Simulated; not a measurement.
# Band structure of InSe, by element

A single layer of InSe with a hexagonal cell, 5.5 Å from its lowest to its highest nuclei, a = 4.000 Å in the plane. Computed with PBE and spin–orbit coupling (a plane-wave cutoff of 420 eV and 12 × 12 × 1 k-points). The size of the dots shows how much of each state lies on each element, as shares of the weight projected on atoms.

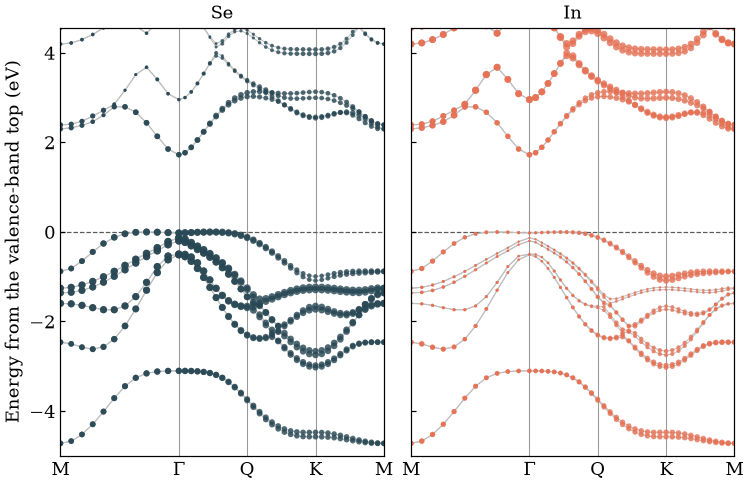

At the valence-band top, between Q and Γ (about 45 % of the way from Q), 78 % of the weight lies on Se and 22 % on In. At the conduction-band bottom, at Γ, 51 % of the weight lies on In and 49 % on Se. On the lines shown, the highest filled state is between Q and Γ (about 45 % of the way from Q), the lowest empty one at Γ. The gap between them is 1.72 eV and indirect; the smallest vertical gap is 1.75 eV, at Γ. Another maximum, between Γ and M (about 27 % of the way from Γ), lies only 4 meV lower. PBE as a rule gives too small a gap, so the measured one is probably larger.

Cost of the run (SCF and bands, PBE, spin-orbit, InSe, 4 atoms, k-mesh 12×12×1, cutoff 420 eV): 2.6 min of wall time on 4 threads of AMD EPYC (Zen 3), shared host.
